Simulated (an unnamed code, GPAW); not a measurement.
**Optical spectrum of RbS3Br (model structure), level by level**

How far do the settings move the optical read-outs of RbS3Br (model structure)? The cell was made here by substitution or stacking, whether or not such a phase is known. It was built so: All Cl replaced by Br and O replaced by S in the R3m structure of RbClO3. The cell is first relaxed with the unnamed code.

Method: DFT, PBE, plane-wave PAW (GPAW data sets), scalar-relativistic, RPA, optical limit, in GPAW 26.7.0.

## 1. The structure

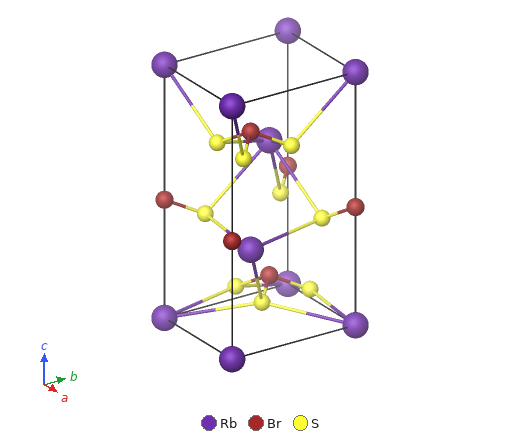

The cell as given, slightly off an axis (rubidium purple, bromine red, sulfur yellow). This picture shows the conventional cell, with its axes. Bonds to atoms that aren't drawn are left out. Some periodic images of atoms are drawn too.

## 2. Relaxation

The structure was built or cut out here, so it is relaxed before any spectrum is computed.

This step: DFT, PBE, plane-wave PAW, default files, scalar-relativistic, relaxation (unnamed code).

input.yaml reads:

```yaml
crystal:
  lattice:
    - [3.7577096194, 2.1695146603, 3.36088429]
    - [-3.7577096194, 2.1695146603, 3.36088429]
    - [0.0, -4.3390293206, 3.36088429]
  atoms:
    - { symbol: Rb, position: [0.0, 0.0, 0.0] }
    - { symbol: Br, position: [0.4668, 0.4668, 0.4668] }
    - { symbol: S, position: [0.1389, 0.5277, 0.5277] }
    - { symbol: S, position: [0.5277, 0.5277, 0.1389] }
    - { symbol: S, position: [0.5277, 0.1389, 0.5277] }
kpoints:
  mp_grid: { grid: [4, 4, 4] }
scf:
  occupations: { method: fermi_dirac, width: 0.05 }
hamiltonian:
  xc: pbe
output:
  forces: true
  stress: true
relax:
  f_tol: 0.02
  max_steps: 50
  cell: {}
```

The run is started by

```sh
dft run input.yaml --threads 1 --pin off --max-ram 4096MiB --backend cpu --events-out ev --progress --plain --runs-dir out
```

Numbers of over 12 decimals in the logs are rounded to 6 here.

Output:

```text
Engine: dft, aarch64-unknown-linux-gnu
Pseudopotentials: kind: paw
Pseudopotential: Rb, paw, valence charge 9, recommended cutoff 420 eV (normal), Rb.paw
Pseudopotential: Br, paw, valence charge 7, recommended cutoff 420 eV (normal), Br.paw
Pseudopotential: S, paw, valence charge 6, recommended cutoff 420 eV (normal), S.paw
Functional definition: PBE
  parameter kappa = 0.804
[...]
cell:  # Å, volume = 175.7778 Å³
    - [3.787218, 2.186551, 3.537795]
    - [-3.787218, 2.186551, 3.537795]
    - [6.262762951838096e-18, -4.373103, 3.537795]
  atoms:
    - { symbol: Rb, position: [0.051517, 0.051517, 0.051517] }
    - { symbol: Br, position: [0.367106, 0.367106, 0.367106] }
    - { symbol: S, position: [-0.065168, 0.653823, 0.653823] }
    - { symbol: S, position: [0.653823, 0.653823, -0.065168] }
    - { symbol: S, position: [0.653823, -0.065168, 0.653823] }
[key lines of the parts left out:]
SCF converged after 5 iterations
Free energy (F): -8758.248525 eV
Fermi energy:    2.639533 eV
P = ⅓ Tr σ = 0.0031 GPa (0.031 kbar)
```

The job ended after 86 s (1 thread of Arm Neoverse V2, shared host; peak memory 0.35 GiB).

Relaxation path (22 of 25):

```
step  energy less that of the first step (eV)  largest force component (eV/Å)  pressure (GPa)  volume (Å³)
   1                                   0.0000                         13.0441           22.22       164.40
   2                                  -4.8664                          2.1837            3.80       168.93
   3                                  -5.1916                          1.6585            1.61       171.96
   4                                  -5.3410                          0.8487            0.56       170.19
   6                                  -5.5360                          0.3241            1.16       148.71
   7                                  -5.5901                          0.2746            1.12       149.40
   8                                  -5.6573                          0.3804            0.63       154.90
   9                                  -5.9296                          1.5821            2.33       154.17
  10                                  -6.7002                          1.6524            5.12       152.43
  11                                  -7.1067                          1.9914            7.24       161.13
  12                                  -7.6964                          0.9233            0.54       181.97
  14                                  -7.9184                          0.1847           -0.05       192.17
  15                                  -7.9868                          0.1554           -0.11       189.82
  16                                  -8.0418                          0.1345           -0.15       189.16
  17                                  -8.1015                          0.1615           -0.33       186.53
  18                                  -8.1604                          0.1138           -0.28       182.70
  19                                  -8.1079                          0.5964            0.54       176.58
  20                                  -8.1754                          0.0589           -0.04       178.47
  22                                  -8.1893                          0.0317            0.13       174.34
  23                                  -8.1899                          0.0132            0.05       175.26
  24                                  -8.1900                          0.0010            0.00       175.78
 25*                                  -8.1904                          0.0014            0.00       175.78
```

Relaxation steps marked * repeat the geometry before them on a plane-wave basis chosen anew for their cell, so energy and pressure can jump there. Other such steps can lie between the rows shown. Relaxation step 19 was tried and not accepted.

Forces are held to the 6 operations that the run works with; a distortion that breaks them can't arise in this run.

```csv
"conventional cell, symmetrised",before,after,change
a (Å),7.515,7.574,+0.8 %
b (Å),7.515,7.574,+0.8 %
c (Å),10.083,10.613,+5.3 %
volume (Å³/atom),32.88,35.16,+6.9 %
```

The atoms that moved most (Å, as changes of fractional coordinates times the final cell):

```
atom      dx      dy      dz  length
  S3  -1.251  -0.722   0.170   1.454
  S5   1.251  -0.722   0.170   1.454
  S4   0.000   1.444   0.170   1.454
 Br2   0.000   0.000  -1.058   1.058
 Rb1   0.000   0.000   0.547   0.547
```

The relaxed structure:

```xyz
5
Lattice="3.7872 2.1866 3.5378 -3.7872 2.1866 3.5378 0.0000 -4.3731 3.5378" Properties=species:S:1:pos:R:3 pbc="T T T"
Rb    0.0000    0.0000    0.5468
Br    0.0000    0.0000    3.8962
S    -2.7230   -1.5721    4.3956
S     0.0000    3.1442    4.3956
S     2.7230   -1.5721    4.3956
```

The relaxation ends with a largest force component of 0.0014 eV/Å and a pressure of 0.00 GPa.

## 3. Ground state

First the ground state: is it a metal or has it a gap?

This step: DFT, PBE, plane-wave PAW (GPAW data sets), scalar-relativistic, ground state (GPAW 26.7.0).

gs.py reads:

```python
from ase import Atoms
from ase.dft.bandgap import bandgap
from gpaw import GPAW, PW, FermiDirac

atoms = Atoms(['Rb', 'Br', 'S', 'S', 'S'],
              cell=[[3.787218155292, 2.186551421421, 3.537795327110],
                    [-3.787218155292, 2.186551421421, 3.537795327110],
                    [0.000000000000, -4.373102842892, 3.537795327079]],
              scaled_positions=[[0.051516545600, 0.051516545600, 0.051516545600],
                                [0.367106086600, 0.367106086600, 0.367106086600],
                                [0.934831686500, 0.653822840600, 0.653822840600],
                                [0.653822840600, 0.653822840600, 0.934831686500],
                                [0.653822840600, 0.934831686500, 0.653822840600]],
              pbc=[True, True, True])
atoms.calc = GPAW(mode=PW(450), xc='PBE', kpts={'size': (4, 4, 4), 'gamma': True},
                  occupations=FermiDirac(0.05), maxiter=150, txt='gs.txt')
print('energy (eV)', atoms.get_potential_energy())
print('Fermi level (eV)', atoms.calc.get_fermi_level())
print('valence electrons', atoms.calc.get_number_of_electrons())
print('gap (eV)', bandgap(atoms.calc, output=None)[0])
print('direct gap (eV)', bandgap(atoms.calc, direct=True, output=None)[0])
atoms.calc.write('gs.gpw')
```

The run is started by

```sh
OMP_NUM_THREADS=1 python gs.py
```

Output:

```text
__  _  _
 | _ |_)|_||  |
 |__||  | ||/\| - 26.7.0

Versions:
  Python: 3.12.14
  ASE:    3.29.0
  Numpy:  2.5.5
  Scipy:  1.18.1
  Libxc:  7.0.0

Input parameters:
  mode=PW(ecut=450.000000),
  kpts=MonkhorstPack(size=(4, 4, 4), gamma=True),
  maxiter=150,
  occupations=Occupations(name='fermi-dirac', width=0.05, fixmagmom=False),
  xc=XC(name='PBE')

Diagonalizing LCAO Hamiltonian
Converting LCAO to pw mode

[...]
|         19 |         4.012 |     0.000 |
|         20 |         5.170 |     0.000 |

Gap: 1.545 eV
Transition (v -> c):
  (s=0, k=12, n=16, [0.50, 0.50, 0.50]) -> (s=0, k=6, n=17, [0.50, 0.00, 0.00])
Direct/indirect transitions are different
Direct gap: 1.638 eV
Transition at: (s=0, k=6, n=16, [0.50, 0.00, 0.00])

--- standard output ---
energy (eV) -16.312060
Fermi level (eV) 1.812373
valence electrons 34.0
gap (eV) 1.544516
direct gap (eV) 1.637989
[key lines of the parts left out:]
Converged in 9 steps
Free energy:     -16.312060
dipole moment: (-0.000000, 0.000000, -7.591311)  # |e|*Ang
```

Numbers from this step:

* energy: -16.31 eV
* Fermi energy: 1.812 eV
* gap on the k-mesh: 1.545 eV
* direct gap on the mesh: 1.638 eV
* electrons: 34

There is a gap, 1.54 eV on this mesh (points off the mesh can give less), so no carriers' term is needed.

## 4. Bands for the response

At the fixed density, many empty bands are solved on the mesh of the response, since the spectrum sums over them.

This step: DFT, PBE, plane-wave PAW (GPAW data sets), scalar-relativistic, bands at fixed density (GPAW 26.7.0).

nscf.py reads:

```python
from ase.dft.bandgap import bandgap
from gpaw import GPAW, FermiDirac

calc = GPAW('gs.gpw').fixed_density(kpts={'size': (6, 6, 6), 'gamma': True}, nbands=79, convergence={'bands': 73},
                                    occupations=FermiDirac(0.001), txt='nscf.txt')
print('gap (eV)', bandgap(calc, output=None)[0])
print('direct gap (eV)', bandgap(calc, direct=True, output=None)[0])
print('top band over the Fermi level (eV)', min(calc.get_eigenvalues(kpt=k)[72] for k in range(len(calc.get_ibz_k_points()))) - calc.get_fermi_level())
calc.write('full.gpw', mode='all')
```

The run is started by

```sh
OMP_NUM_THREADS=1 python nscf.py
```

Output:

```text
Diagonalizing LCAO Hamiltonian
Converting LCAO to pw mode
convergence criteria:
- Maximum integral of absolute [eigenst]ate change: 4e-08 eV^2 / valence electron
maximum number of iterations: 150

SCF iterations
|iter     |      energy | eigst |  dens |
|iter:   1||             | +3.63 |       |
|iter:   2||             | +2.40 |       |
|iter:   3||             | +1.42 |       |
[...]
|iter:  18||             | -6.65 |       |
|iter:  19||             | -7.04 |       |
|iter:  20||             | -7.41c|       |
SCF steps: 20
  __  _  _
 | _ |_)|_||  |
 |__||  | ||/\| - 26.7.0

Versions:
  Python: 3.12.14
  ASE:    3.29.0
  Numpy:  2.5.5
  Scipy:  1.18.1
  Libxc:  7.0.0

Input parameters:
  mode=PW(ecut=450.000000),
  convergence={'bands': 73},
  gpts=array([28, 28, 28]),
  kpts=MonkhorstPack(size=(6, 6, 6), gamma=True),
  maxiter=150,
  nbands=79,
  occupations=Occupations(name='fermi-dirac', width=0.001, fixmagmom=False),
  parallel={},
  xc=XC(name='PBE')

--- standard output ---
gap (eV) 1.544516
direct gap (eV) 1.637989
top band over the Fermi level (eV) 22.843894
```

## 5. Dielectric function, RPA

Local fields let the induced charge screen the field inside the cell, which as a rule lowers ε, most along directions where the density is uneven.

This step: DFT, PBE, plane-wave PAW (GPAW data sets), scalar-relativistic, RPA, optical limit (GPAW 26.7.0).

df.py reads:

```python
from gpaw.response.df import DielectricFunction

df = DielectricFunction('full.gpw', frequencies={'type': 'nonlinear', 'domega0': 0.03, 'omega2': 8},
                        ecut=50,
                        eta=0.1,
                        nbands=73,
                        txt='df.txt')
for direction in ['x', 'z']:
    df.get_dielectric_function(xc='RPA', direction=direction, filename=f'df_{direction}.csv')
```

The run is started by

```sh
OMP_NUM_THREADS=1 python df.py
```

Output:

```text
Using integrator: PointIntegrator
NonLinearFrequencyDescriptor(from 0.000 to 51.018 eV, 468 points)
Nonperiodic BCs:  [False False False]
Using integrator: PointIntegrator
NonLinearFrequencyDescriptor(from 0.000 to 51.018 eV, 468 points)
Nonperiodic BCs:  [False False False]

Calculating chi0 body with:
    Ground state adapter containing:
    Number of spins: 1
    Number of kpoints: 216
    Number of irreducible kpoints: 32
    Number of completely occupied states: 17
    Number of partially occupied states: 17

    Linear response parametrization:
    q_c: [0.0, 0.0, 0.0]
[...]
Calculating chi0 optical extensions with:
    Ground state adapter containing:
    Number of spins: 1
    Number of kpoints: 216
    Number of irreducible kpoints: 32
    Number of completely occupied states: 17
    Number of partially occupied states: 17

    Linear response parametrization:
    Number of frequency points: 468
    Planewave cutoff: 50.0
    Number of bands: 73
    Number of planewaves: 143
    Broadening (eta): 0.1
Integrating chi0 head and wings.

Symmetries of q_c:
    Direct symmetries (Uq -> q): 6
    Indirect symmetries (TUq -> q): 6
In total 12 allowed symmetries.

32 groups of equivalent kpoints. 85.185185% reduction.

Integral kind: spectral function wings
```

This step gave:

```
electronic dielectric constant ε∞, mean over x, y and z (by symmetry where fewer were run) : 3.629
main peak of Im epsilon, first axis                                                        : 3.792 eV
centre of weight of the strongest loss peak in the window                                  : 4.573 eV
```

The Im ε has structure finer than the step of the table below, so its rows give means over 1 eV, whole bins alone (the curve runs from 0 to 19.9 eV). Peaks (eV: height): E ∥ x 3.8: 7.24, 7.5: 2.27, 9.8: 2.49; E ∥ z 3.6: 0.720, 7.2: 3.34, 9.4: 1.78, 10.8: 1.78, 16.3: 1.40.

Values under the direct gap are tails of Lorentzian lines. Table of Im ε by photon energy; means over each step:

```
photon energy (eV)   E ∥ x   E ∥ z
                 1  0.0713  0.0105
                 2    1.07  0.0845
                 3    3.93   0.381
                 4    4.29   0.359
                 5   0.343   0.262
                 6    1.06   0.831
                 7    2.01    2.41
                 8    1.50    1.83
                 9    1.91    1.52
                10    2.05    1.32
                11    1.86    1.57
                12    1.65    1.28
                13    1.51   0.978
                14    1.28   0.903
                15   0.925    1.06
                16   0.724    1.32
                17   0.690    1.20
                18   0.732   0.992
                19   0.673   0.896
```

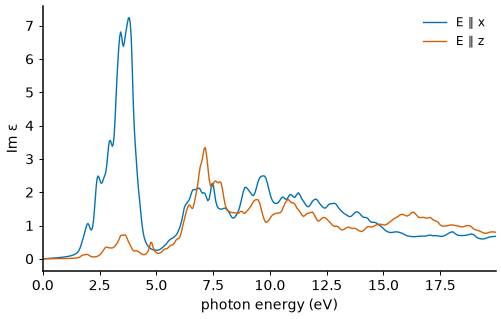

Im ε against photon energy.

## 6. Bootstrap kernel with scissors of 0.5 eV

The bootstrap kernel takes its long-range strength from the dielectric function itself, with no typed parameter.

This step: DFT, PBE, plane-wave PAW (GPAW data sets), scalar-relativistic, linear-response TDDFT with the bootstrap kernel, optical limit (GPAW 26.7.0).

df.py reads:

```python
from gpaw.response.df import DielectricFunction

df = DielectricFunction('full.gpw', frequencies={'type': 'nonlinear', 'domega0': 0.03, 'omega2': 8},
                        ecut=50,
                        eta=0.1,
                        nbands=73,
                        eshift=0.5,
                        txt='df.txt')
for direction in ['x']:
    df.get_dielectric_function(xc='Bootstrap', direction=direction, filename=f'df_{direction}.csv')
```

The run is started by

```sh
OMP_NUM_THREADS=1 python df.py
```

Output:

```text
Using integrator: PointIntegrator
NonLinearFrequencyDescriptor(from 0.000 to 51.018 eV, 468 points)
Nonperiodic BCs:  [False False False]
Using integrator: PointIntegrator
NonLinearFrequencyDescriptor(from 0.000 to 51.018 eV, 468 points)
Nonperiodic BCs:  [False False False]

Calculating chi0 body with:
    Ground state adapter containing:
    Number of spins: 1
    Number of kpoints: 216
    Number of irreducible kpoints: 32
    Number of completely occupied states: 17
    Number of partially occupied states: 17

    Linear response parametrization:
    q_c: [0.0, 0.0, 0.0]
[...]
Calculating chi0 optical extensions with:
    Ground state adapter containing:
    Number of spins: 1
    Number of kpoints: 216
    Number of irreducible kpoints: 32
    Number of completely occupied states: 17
    Number of partially occupied states: 17

    Linear response parametrization:
    Number of frequency points: 468
    Planewave cutoff: 50.0
    Number of bands: 73
    Number of planewaves: 143
    Broadening (eta): 0.1
Integrating chi0 head and wings.

Symmetries of q_c:
    Direct symmetries (Uq -> q): 6
    Indirect symmetries (TUq -> q): 6
In total 12 allowed symmetries.

32 groups of equivalent kpoints. 85.185185% reduction.

Integral kind: spectral function wings
```

This step gave:

| Item | Value |
| --- | --- |
| electronic dielectric constant ε∞ along x | 4.496 |
| main peak of Im epsilon, first axis | 3.810 eV |
| centre of weight of the strongest loss peak in the window | 5.066 eV |

The Im ε has structure finer than the step of the table below, so its rows give means over 2 eV, whole bins alone (the curve runs from 0 to 19.9 eV). Peaks (eV: height): base run 3.8: 7.24, 7.5: 2.27, 9.8: 2.49; bootstrap kernel with scissors of 0.5 eV 3.8: 9.00, 8.0: 2.50, 10.1: 2.66.

The runs together. Table of Im ε by photon energy; means over each step:

| photon energy (eV) | base run | bootstrap kernel with scissors of 0.5 eV |
| --- | --- | --- |
| 2 | 1.25 | 1.02 |
| 4 | 3.50 | 4.91 |
| 6 | 1.13 | 0.840 |
| 8 | 1.68 | 1.96 |
| 10 | 2.00 | 2.15 |
| 12 | 1.70 | 1.76 |
| 14 | 1.24 | 1.33 |
| 16 | 0.738 | 0.776 |
| 18 | 0.720 | 0.696 |

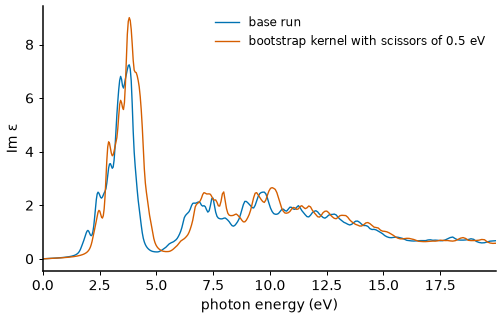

Im ε, plotted against photon energy.

ε∞ along x goes from 4.22 to 4.50, the main peak goes from 3.79 to 3.81 eV and the centre of weight of the strongest loss peak goes from 4.57 to 5.07 eV. Kernel and scissors change together here, so their effects are mixed.

(Continued in part 2 of 2.)

[Machine, clock and banner lines and Python warnings are left out of the logs.]

[Logs are printed without paths, hosts, clocks, repeated set-up lines and the standing remarks that a program may print on its own settings, such as how far it seeks lower states.]

[Hosts, paths, dates, database ids (printed as entryN), source tags and the programs' standing remarks are cut or masked in the printed files.]
